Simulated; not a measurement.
# The substitutional impurity Mo_Al in Al2O3 (R-3c) at charge +1

One charge state (+1) of a substitutional impurity in Al2O3 (R-3c), run in a cell of 80 host atoms with 1 Al taken out and 1 Mo put in.

Main program and level: unnamed code; plane-wave PAW DFT, PBEsol; relaxation and single points of a defect supercell at fixed charge in a uniform background.

### 1. The structure

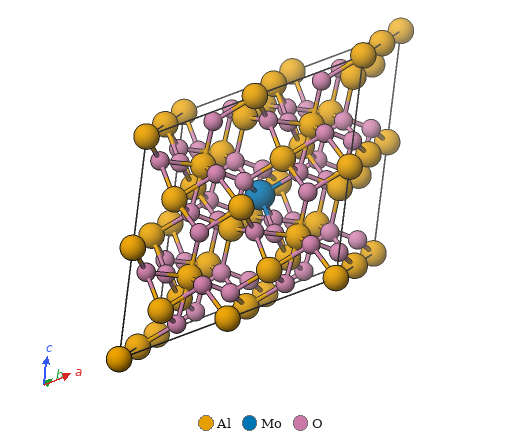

The cell as given, slightly off an axis (aluminium orange, molybdenum blue, oxygen pink). Bonds to atoms that aren't drawn are left out. Some periodic images of atoms are drawn too.

The cell holds 80 atoms: 31 Al, 1 Mo and 48 O. Its edges and angles: a = 10.278 Å, b = 10.278 Å, c = 10.278 Å, α = 55.3°, β = 55.3°, γ = 55.3°. It derives from Al2O3 (space group R-3c). Nearest the centre at fractional (0.426, 0.426, 0.426): Mo2 at 0.00 Å, O49 at 1.86 Å, O20 at 1.86 Å, O26 at 1.86 Å, O47 at 1.97 Å, O25 at 1.97 Å, O18 at 1.97 Å, Al1 at 2.66 Å. The cell carries charge +1.

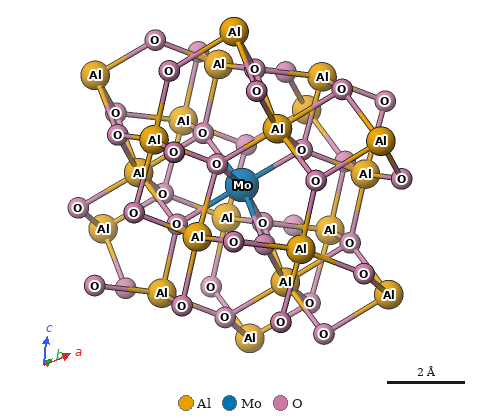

The atoms within 5 Å of the centre.

The host's dielectric constants go in as inputs: (3.29, 3.29, 3.26) for the electrons alone, (9.66, 9.66, 11.75) with the ions, from a response run on this crystal (DFPT, PBEsol) at that run's own cell.

The cell's shortest repeat is 9.5 Å.

The total moment is held at 2 μB.

### 2. Geometry, PBEsol

Random displacements of about 0.05 Å break the site symmetry at the start, so that the relaxation can reach a distorted minimum if there is one. Forces are taken at one point at (¼, ¼, ¼). The cell holds 1 electron fewer than the neutral one, with a uniform background that keeps it neutral on the whole. The moment is locked at 2 μB to get this spin state; other moments, where tried, are runs of their own.

Contents of qp1_M2.relax/input.yaml:

```yaml
crystal:
  lattice:
    - [4.77330533, 2.75586912, 8.67524507]
    - [-4.77330533, 2.75586912, 8.67524507]
    - [0.0, -5.51173823, 8.67524507]
  atoms:
    - { symbol: Al, position: [0.3239766, 0.3239766, 0.3239766] }
    - { symbol: Mo, position: [0.4260234, 0.4260234, 0.4260234], spin: 2.0 }
    - { symbol: Al, position: [0.0739766, 0.0739766, 0.0739766] }
    - { symbol: Al, position: [0.1760234, 0.1760234, 0.1760234] }
    - { symbol: O, position: [0.22208415, 0.02791585, 0.375] }
    - { symbol: O, position: [0.47208415, 0.125, 0.27791585] }
    - { symbol: O, position: [0.02791585, 0.375, 0.22208415] }
    - { symbol: O, position: [0.375, 0.22208415, 0.02791585] }
    - { symbol: O, position: [0.125, 0.27791585, 0.47208415] }
    - { symbol: O, position: [0.27791585, 0.47208415, 0.125] }
    - { symbol: Al, position: [0.3239766, 0.3239766, 0.8239766] }
    - { symbol: Al, position: [0.4260234, 0.4260234, 0.9260234] }
    - { symbol: Al, position: [0.0739766, 0.0739766, 0.5739766] }
    - { symbol: Al, position: [0.1760234, 0.1760234, 0.6760234] }
    - { symbol: O, position: [0.22208415, 0.02791585, 0.875] }
    - { symbol: O, position: [0.47208415, 0.125, 0.77791585] }
    - { symbol: O, position: [0.02791585, 0.375, 0.72208415] }
    - { symbol: O, position: [0.375, 0.22208415, 0.52791585] }
    - { symbol: O, position: [0.125, 0.27791585, 0.97208415] }
    - { symbol: O, position: [0.27791585, 0.47208415, 0.625] }
    - { symbol: Al, position: [0.3239766, 0.8239766, 0.3239766] }
    - { symbol: Al, position: [0.4260234, 0.9260234, 0.4260234] }
    - { symbol: Al, position: [0.0739766, 0.5739766, 0.0739766] }
    - { symbol: Al, position: [0.1760234, 0.6760234, 0.1760234] }
    - { symbol: O, position: [0.22208415, 0.52791585, 0.375] }
    - { symbol: O, position: [0.47208415, 0.625, 0.27791585] }
    - { symbol: O, position: [0.02791585, 0.875, 0.22208415] }
    - { symbol: O, position: [0.375, 0.72208415, 0.02791585] }
    - { symbol: O, position: [0.125, 0.77791585, 0.47208415] }
    - { symbol: O, position: [0.27791585, 0.97208415, 0.125] }
    - { symbol: Al, position: [0.3239766, 0.8239766, 0.8239766] }
    - { symbol: Al, position: [0.4260234, 0.9260234, 0.9260234] }
    - { symbol: Al, position: [0.0739766, 0.5739766, 0.5739766] }
    - { symbol: Al, position: [0.1760234, 0.6760234, 0.6760234] }
    - { symbol: O, position: [0.22208415, 0.52791585, 0.875] }
    - { symbol: O, position: [0.47208415, 0.625, 0.77791585] }
    - { symbol: O, position: [0.02791585, 0.875, 0.72208415] }
    - { symbol: O, position: [0.375, 0.72208415, 0.52791585] }
    - { symbol: O, position: [0.125, 0.77791585, 0.97208415] }
    - { symbol: O, position: [0.27791585, 0.97208415, 0.625] }
    - { symbol: Al, position: [0.8239766, 0.3239766, 0.3239766] }
    - { symbol: Al, position: [0.9260234, 0.4260234, 0.4260234] }
    - { symbol: Al, position: [0.5739766, 0.0739766, 0.0739766] }
    - { symbol: Al, position: [0.6760234, 0.1760234, 0.1760234] }
    - { symbol: O, position: [0.72208415, 0.02791585, 0.375] }
    - { symbol: O, position: [0.97208415, 0.125, 0.27791585] }
    - { symbol: O, position: [0.52791585, 0.375, 0.22208415] }
    - { symbol: O, position: [0.875, 0.22208415, 0.02791585] }
    - { symbol: O, position: [0.625, 0.27791585, 0.47208415] }
    - { symbol: O, position: [0.77791585, 0.47208415, 0.125] }
    - { symbol: Al, position: [0.8239766, 0.3239766, 0.8239766] }
    - { symbol: Al, position: [0.9260234, 0.4260234, 0.9260234] }
    - { symbol: Al, position: [0.5739766, 0.0739766, 0.5739766] }
    - { symbol: Al, position: [0.6760234, 0.1760234, 0.6760234] }
    - { symbol: O, position: [0.72208415, 0.02791585, 0.875] }
    - { symbol: O, position: [0.97208415, 0.125, 0.77791585] }
    - { symbol: O, position: [0.52791585, 0.375, 0.72208415] }
    - { symbol: O, position: [0.875, 0.22208415, 0.52791585] }
    - { symbol: O, position: [0.625, 0.27791585, 0.97208415] }
    - { symbol: O, position: [0.77791585, 0.47208415, 0.625] }
    - { symbol: Al, position: [0.8239766, 0.8239766, 0.3239766] }
    - { symbol: Al, position: [0.9260234, 0.9260234, 0.4260234] }
    - { symbol: Al, position: [0.5739766, 0.5739766, 0.0739766] }
    - { symbol: Al, position: [0.6760234, 0.6760234, 0.1760234] }
    - { symbol: O, position: [0.72208415, 0.52791585, 0.375] }
    - { symbol: O, position: [0.97208415, 0.625, 0.27791585] }
    - { symbol: O, position: [0.52791585, 0.875, 0.22208415] }
    - { symbol: O, position: [0.875, 0.72208415, 0.02791585] }
    - { symbol: O, position: [0.625, 0.77791585, 0.47208415] }
    - { symbol: O, position: [0.77791585, 0.97208415, 0.125] }
    - { symbol: Al, position: [0.8239766, 0.8239766, 0.8239766] }
    - { symbol: Al, position: [0.9260234, 0.9260234, 0.9260234] }
    - { symbol: Al, position: [0.5739766, 0.5739766, 0.5739766] }
    - { symbol: Al, position: [0.6760234, 0.6760234, 0.6760234] }
    - { symbol: O, position: [0.72208415, 0.52791585, 0.875] }
    - { symbol: O, position: [0.97208415, 0.625, 0.77791585] }
    - { symbol: O, position: [0.52791585, 0.875, 0.72208415] }
    - { symbol: O, position: [0.875, 0.72208415, 0.52791585] }
    - { symbol: O, position: [0.625, 0.77791585, 0.97208415] }
    - { symbol: O, position: [0.77791585, 0.97208415, 0.625] }
  host:
    repeats: [2, 2, 2]
    atoms:
      - { symbol: Al, position: [0.6479532, 0.6479532, 0.6479532] }
      - { symbol: Al, position: [0.8520468, 0.8520468, 0.8520468] }
      # ... 8 more atoms of the perfect host
total_charge: 1
basis:
  ecutwfc: 420
  xc_grid: 2
hamiltonian:
  xc: pbesol
  pseudopotentials: { kind: paw, paw: { folder: soft_1 }, xc_functional: pbe }
kpoints:
  mp_grid: { grid: [1, 1, 1], shift: [0.25, 0.25, 0.25] }
magnetization:
  spin_polarized: true
  initial_magnetization: 2
  spin_locking: { lock_magnetization: hard }
scf:
  occupations: { method: fixed }
  max_iter: 80
output:
  forces: true
  charged_corrections:
    epsilon: [3.29, 3.29, 3.26]
    static_epsilon: [9.66, 9.66, 11.75]
    defect_position: [0.426023, 0.426023, 0.426023]
relax:
  f_tol: 0.02
  max_steps: 80
  random_displacement: { amplitude: 0.05, seed: 1577 }
checkpoint:
  write: "../qp1_M2.relax.run"
  compress: false
  write_wavefunctions: true
  write_every: 100000
```

Launch:

```sh
> dft run input.yaml --threads 4 --pin off --max-ram 15073MiB --backend cpu --events-out ev --progress --plain --runs-dir out
```

Numbers of over 12 decimals in the logs are rounded to 6 here.

What it wrote:

```text
[... repeated set-up lines and file paths are left out, and long positions are rounded to six places ...]
Engine: dft, aarch64-unknown-linux-gnu
Pseudopotentials: kind: paw
Pseudopotential: Al, paw, valence charge 3, recommended cutoff 420 eV (normal), soft_1/Al.paw
Pseudopotential: Mo, paw, valence charge 14, recommended cutoff 420 eV (normal), soft_1/Mo.paw
Pseudopotential: O, paw, valence charge 6, recommended cutoff 420 eV (normal), soft_1/O.paw
Functional definition: PBEsol
  exchange = pbesol_x
  correlation = pbesol_c
Crystal: 80 atoms, lattice volume = 684.717 Å³
Basis set: ecut = 420 eV, 13355 PW (Γ), exchange–correlation on 144×144×144 points (8 copies of the dense FFT grid, shifted against one another)
Bands: 278, of which v1, the nominal top of the filled ones, is band 197 counted from 1 (196 counted from 0)
Symmetry: 1 space group operations
k-points: 1
Non-local potential: Al, projectors of the file, l = 0: 2, l = 1: 2, l = 2: 1
Non-local potential: Mo, projectors of the file, l = 0: 3, l = 1: 2, l = 2: 2, l = 3: 1
Non-local potential: O, projectors of the file, l = 0: 2, l = 1: 2, l = 2: 1
PAW form: soft (Blöchl's): semilocal exchange-correlation on the pseudo side does not see the compensation charge
PAW frozen core: Al, regenerated for the run's functional, and the local potential with it (the file was generated under x = pbe(κ = 0.804, μ = 0.219515), c = pbe(β = 0.066725))
PAW frozen core: Mo, regenerated for the run's functional, and the local potential with it (the file was generated under x = pbe(κ = 0.804, μ = 0.219515), c = pbe(β = 0.066725))
PAW frozen core: O, regenerated for the run's functional, and the local potential with it (the file was generated under x = pbe(κ = 0.804, μ = 0.219515), c = pbe(β = 0.066725))
PAW one-centre angular grid: Al, 110 points (default); XC on 64 Gauss nodes
PAW one-centre angular grid: Mo, 590 points (default); XC on 64 Gauss nodes
PAW one-centre angular grid: O, 110 points (default); XC on 64 Gauss nodes
Initial density: superposition of atomic densities (chi_scale 0.1, normalization cell, long waves kept (reshape's long-wave potential 0.21 eV rms))
Starting moments: Σ|m| = 2 μB on 1 of 80 sites
Initial wavefunctions: pseudopotential atomic-orbital guess
Functional: x = pbesol(κ = 0.804, μ = 0.123457), c = pbesol(β = 0.046)
SCF iter   1: F=—  HF=-48233.347256 eV  |F-HF|=—  |Δ(HF+E_count)|=         —  Δρ=6.23e-2 (↑6.23e-2 ↓6.16e-2)  dr2=9.69e1  dr2_m=5.02e-1  M=2.000 μB ∫|m|=2.059 μB  β_m=0.30  ethr=3.10e-3  ⟨swp⟩=5.0  Hψ=1700  notcnv=0  defer=156
preconditioner: auto → Resta (q_TF=auto, 2.488 Å⁻¹)  ε∞=3.4  [insulator: Δε(μ)=0.111 eV  Ē_g=18.127 eV  n_scr=174 (ndim 8)  ℏωp=27.9 eV  f_vac=0.000  ε∞_Penn≈3.4]
spin=Collinear: Resta preconditioning applied to the charge; magnetization (m = ρ↑ − ρ↓) channel mixes plain (no charge-response kernel on spin).
SCF iter   2: F=—  HF=-48212.406956 eV  |F-HF|=—  |Δ(HF+E_count)|=    2.09e1  Δρ=3.03e-2 (↑3.03e-2 ↓3.02e-2)  dr2=2.41e1  dr2_m=2.61e-1  M=2.000 μB ∫|m|=2.063 μB  β_m=0.43  ethr=3.10e-3  ⟨swp⟩=2.0  Hψ=938  notcnv=0  defer=154
SCF iter   3: F=—  HF=-48206.018496 eV  |F-HF|=—  |Δ(HF+E_count)|=    6.39e0  Δρ=1.29e-2 (↑1.28e-2 ↓1.29e-2)  dr2=2.18e0  dr2_m=5.12e-2  M=2.000 μB ∫|m|=2.077 μB  β_m=0.68  ethr=3.10e-3  ⟨swp⟩=2.0  Hψ=825  notcnv=0  defer=155
SCF iter   4: F=—  HF=-48205.654886 eV  |F-HF|=—  |Δ(HF+E_count)|=   3.64e-1  Δρ=2.35e-3 (↑2.35e-3 ↓2.34e-3)  dr2=1.33e-1  dr2_m=4.83e-4  M=2.000 μB ∫|m|=2.069 μB  β_m=0.61  ethr=5.54e-4  ⟨swp⟩=2.0  Hψ=834  notcnv=0  defer=157
SCF iter   5: F=—  HF=-48205.636918 eV  |F-HF|=—  |Δ(HF+E_count)|=   1.80e-2  Δρ=8.24e-4 (↑8.24e-4 ↓6.44e-4)  dr2=8.29e-3  dr2_m=4.75e-4  M=2.000 μB ∫|m|=2.065 μB  β_m=0.64  ethr=3.38e-5  ⟨swp⟩=3.0  Hψ=805  notcnv=0  defer=158
SCF iter   6: F=—  HF=-48205.640183 eV  |F-HF|=—  |Δ(HF+E_count)|=   3.26e-3  Δρ=2.85e-4 (↑2.85e-4 ↓2.56e-4)  dr2=1.19e-3  dr2_m=3.63e-5  M=2.000 μB ∫|m|=2.064 μB  β_m=0.73  ethr=2.10e-6  ⟨swp⟩=2.0  Hψ=881  notcnv=0  defer=158
SCF iter   7: F=—  HF=-48205.641092 eV  |F-HF|=—  |Δ(HF+E_count)|=   9.09e-4  Δρ=2.85e-4 (↑2.85e-4 ↓1.15e-4)  dr2=6.04e-4  dr2_m=9.91e-5  M=2.000 μB ∫|m|=2.064 μB  β_m=0.62  ethr=3.01e-7  ⟨swp⟩=2.0  Hψ=800  notcnv=0  defer=158
SCF iter   8: F=—  HF=-48205.641095 eV  |F-HF|=—  |Δ(HF+E_count)|=   3.64e-6  Δρ=3.43e-5 (↑3.43e-5 ↓3.13e-5)  dr2=2.67e-5  dr2_m=5.33e-7  M=2.000 μB ∫|m|=2.064 μB  β_m=0.76  ethr=1.53e-7  ⟨swp⟩=2.0  Hψ=771  notcnv=0  defer=158
SCF iter   9: F=-48205.641100 eV  HF=-48205.641105 eV  |F-HF|=4.25e-6  |Δ(HF+E_count)|=   9.21e-6  Δρ=2.15e-5 (↑2.15e-5 ↓1.73e-5)  dr2=7.26e-6  dr2_m=2.61e-7  M=2.000 μB ∫|m|=2.064 μB  ethr=2.54e-9  ⟨swp⟩=3.5  Hψ=1353  notcnv=0
SCF 1 converged in 9 iterations: F = -48205.641100 eV  dr2 = 7.26e-6
  greatest PAW one-centre occupation: 0.999 electrons in one spin orbital (limit 2), on the Mo atom at site 1 (counted from 0), in its partial waves of l = 0
relax step   1: F+E_penalty+E_count = -48205.64110036 eV  Δ(F+E_penalty+E_count) = +0.000e0 eV  max|allowed force component| = 3.967e0 eV/Å  Δτ_max = 0.0000 Å  (9 SCF iters, dr2 threshold 1.00e-5 eV, accepted)
[...]
relax step   2: F+E_penalty+E_count = -48207.89619693 eV  Δ(F+E_penalty+E_count) = -2.255e0 eV  max|allowed force component| = 1.510e0 eV/Å  Δτ_max = 0.0902 Å  (7 SCF iters, dr2 threshold 1.00e-4 eV, accepted)
relax step   3: F+E_penalty+E_count = -48207.95755142 eV  Δ(F+E_penalty+E_count) = -6.135e-2 eV  max|allowed force component| = 2.408e0 eV/Å  Δτ_max = 0.2000 Å  (6 SCF iters, dr2 threshold 1.00e-4 eV, accepted)
relax step   4: F+E_penalty+E_count = -48208.71354876 eV  Δ(F+E_penalty+E_count) = -7.560e-1 eV  max|allowed force component| = 5.152e-1 eV/Å  Δτ_max = 0.1562 Å  (7 SCF iters, dr2 threshold 1.00e-4 eV, accepted)
relax step   5: F+E_penalty+E_count = -48208.76271687 eV  Δ(F+E_penalty+E_count) = -4.917e-2 eV  max|allowed force component| = 1.128e-1 eV/Å  Δτ_max = 0.0309 Å  (5 SCF iters, dr2 threshold 1.66e-5 eV, accepted)
relax step   6: F+E_penalty+E_count = -48208.76425362 eV  Δ(F+E_penalty+E_count) = -1.537e-3 eV  max|allowed force component| = 1.237e-1 eV/Å  Δτ_max = 0.0163 Å  (8 SCF iters, dr2 threshold 7.96e-7 eV, accepted)
relax step   7: F+E_penalty+E_count = -48208.76635220 eV  Δ(F+E_penalty+E_count) = -2.099e-3 eV  max|allowed force component| = 4.522e-2 eV/Å  Δτ_max = 0.0097 Å  (7 SCF iters, dr2 threshold 9.56e-7 eV, accepted)
relax step   8: F+E_penalty+E_count = -48208.76680303 eV  Δ(F+E_penalty+E_count) = -4.508e-4 eV  max|allowed force component| = 2.729e-2 eV/Å  Δτ_max = 0.0098 Å  (9 SCF iters, accepted)
[...]
relax step   9: F+E_penalty+E_count = -48208.76711102 eV  Δ(F+E_penalty+E_count) = -3.080e-4 eV  max|allowed force component| = 1.866e-2 eV/Å  Δτ_max = 0.0078 Å  (8 SCF iters, accepted)
NSCF: frozen V_eff on 1 k-points
the band table was solved once a step of the walk had ended and its energy, with any forces and stress, was formed, with the checks that follow a solve (2857 applications of the Hamiltonian). They found nothing against the state; [...]
SCF converged after 8 iterations
Stability checked in part: among states of this total moment the steps that led to this state did not find it unstable. No probe was made; neither looks for a lower state of another moment (fixed_total_moment; see scf.lower_state_search)
Magnetization: 2.0000 μB (198.0000 up, 196.0000 down)
Absolute magnetization: 2.0856 μB (∫|ρ↑−ρ↓|, with the PAW one-centre terms)
Spin contamination: 0.0057 ħ² per cell (⟨S²⟩ above its minimum at these occupations)
Per-site moments (μB) at R_I (Å): [(0.000199047, 0.753111), (0.980386, 0.806359), (7.880115042416591e-6, 0.767338), [... 77 left out ...]
Free energy (F): -48208.767111 eV
Harris-Foulkes:  -48208.767111 eV  (|F-HF|=5.72e-9)
Internal energy: -48208.767111 eV  (E = F + TS)
E sigma→0 (E₀):  -48208.767111 eV
Fermi energy:    10.323352 (↑ 10.323352, ↓ 7.769648) eV
--- Per-component energies (eV) ---
  E_band       = 321.638074
  E_kinetic    = 9479.339971
  E_local      = -17193.429146  (includes V_loc(G=0)·N_el)
  E_nonlocal   = 2967.774908
  E_hartree    = 6520.443278
  E_xc         = -4807.473608
  E_vxc        = -5590.772597  (∫ρ·V_xc dr)
  E_paw        = -24875.957412  (= ΣΔE_a)
  E_vpaw       = -2382.200120  (= ΣTr[D̂ρ^β])
  E_aug_tail   = 0.038038  (compensation charges beyond the density's cutoff)
  E_ewald      = -20301.999570
  E_core_change = 2.496431  (= ΣΔE_core)
  E_smearing   = -0.000000  (= −TS)
  E_closure    = -0.000000  (closes the sum)
  E_deformation_potential = 18.851580  (in the stress; not in F)
  Σ components = -48208.767111   (vs F -48208.767111, Δ=0.00e0)
--- Forces (eV/Å), atoms counted from 1 ---
  atom   1  Al    -0.00426997    -0.00500535    -0.00095595
  atom   2  Mo     0.00400407    -0.00357598    -0.00824235
  [... 15 atoms left out ...]
  atom  18  O     -0.00196754     0.00179576    -0.00322856
  [... 1 atom left out ...]
  atom  20  O     -0.00507330    -0.00501040     0.00688381
  [... 4 atoms left out ...]
  atom  25  O      0.01865993     0.01136806    -0.00218316
  atom  26  O     -0.00231252     0.00508220     0.01240658
  [... 20 atoms left out ...]
  atom  47  O     -0.01304648    -0.01143122     0.00064718
  [... 1 atom left out ...]
  atom  49  O      0.00958600    -0.00246693     0.00441823
  [... 3 atoms left out ...]
  atom  53  Al     0.00009438    -0.00099818     0.00203574
  [... 9 atoms left out ...]
  atom  63  Al    -0.00513276    -0.00678756     0.00934016
  [... 17 atoms left out ...]
  max |Σ_I F_I| component: 1.84e-5 eV/Å
--- Charged-cell corrections in eV (Makov–Payne, q = +1.000 e, ε = [9.660, 9.660, 11.750]) ---
  F (periodic)     = -48208.767111  (uncorrected; the corrections below are reported, never added to it)
  E_corr1          = +0.228800  (monopole, q²α_M/2ε̄L, of the cell on which ε is isotropic)
  F Makov-Payne    = -48208.538311  (F + E_corr1; no measured alignment; for a localised charge, not one spread in a band: unchecked)
  no potential alignment in this run, which stands beside a crystal: run the host's input off dft write-host-input, and read the two finished runs by dft place-levels (neither reads a slab, a wire or a sheet, whose cell leaves a vacuum)
--- Band table (eV) ---
  k-point 0 ↑: bands = ["-52.2486", "-26.7084", "-26.4884", "-26.4517", [... 270 left out ...] "20.7418", "20.8540", "20.8563", "20.9810"]
  k-point 0 ↓: bands = ["-51.1663", "-25.8546", "-25.1990", "-25.1130", [... 270 left out ...] "20.7571", "20.8696", "20.8749", "20.9927"]
--- Relaxed structure (9 steps of the walk, 9 accepted, 0 SCFs on fresh bases) ---
  F+E_penalty+E_count = -48208.76711102 eV   max|allowed force component| = 1.866e-2 eV/Å
  atoms:
    - { symbol: Al, position: [0.319906, 0.320369, 0.320129] }
    - { symbol: Mo, position: [0.425867, 0.426884, 0.426056] }
    [... 15 atoms left out ...]
    - { symbol: O, position: [0.376314, 0.214541, 0.528728] }
    [... 1 atom left out ...]
    - { symbol: O, position: [0.270024, 0.472359, 0.637588] }
    [... 4 atoms left out ...]
    - { symbol: O, position: [0.213418, 0.529044, 0.377085] }
    - { symbol: O, position: [0.470888, 0.637636, 0.271015] }
    [... 20 atoms left out ...]
    - { symbol: O, position: [0.528544, 0.377011, 0.213666] }
    [... 1 atom left out ...]
    - { symbol: O, position: [0.636519, 0.271080, 0.472235] }
    [... 3 atoms left out ...]
    - { symbol: Al, position: [0.577694, 0.065425, 0.578284] }
    [... 9 atoms left out ...]
    - { symbol: Al, position: [0.577804, 0.578316, 0.064992] }
    [... 17 atoms left out ...]
```

It took 2.4 min on 4 threads of Arm Neoverse V2, shared host; peak memory 2.3 GiB; 9.4 min of CPU time.

[end of part 1 of 2]

[Logs are printed without paths, hosts, clocks, repeated set-up lines and the standing remarks that a program may print on its own settings, such as how far it seeks lower states.]

[Hosts, paths, dates, database ids (printed as entryN), source tags and the programs' standing remarks are cut or masked in the printed files.]

[A defect's name tells the site on which it was built; relaxed atoms can leave that site.]

[For some hosts the program warned that the k-mesh of the response run may be too coarse for force constants and the static dielectric constant; such warnings are not shown here.]
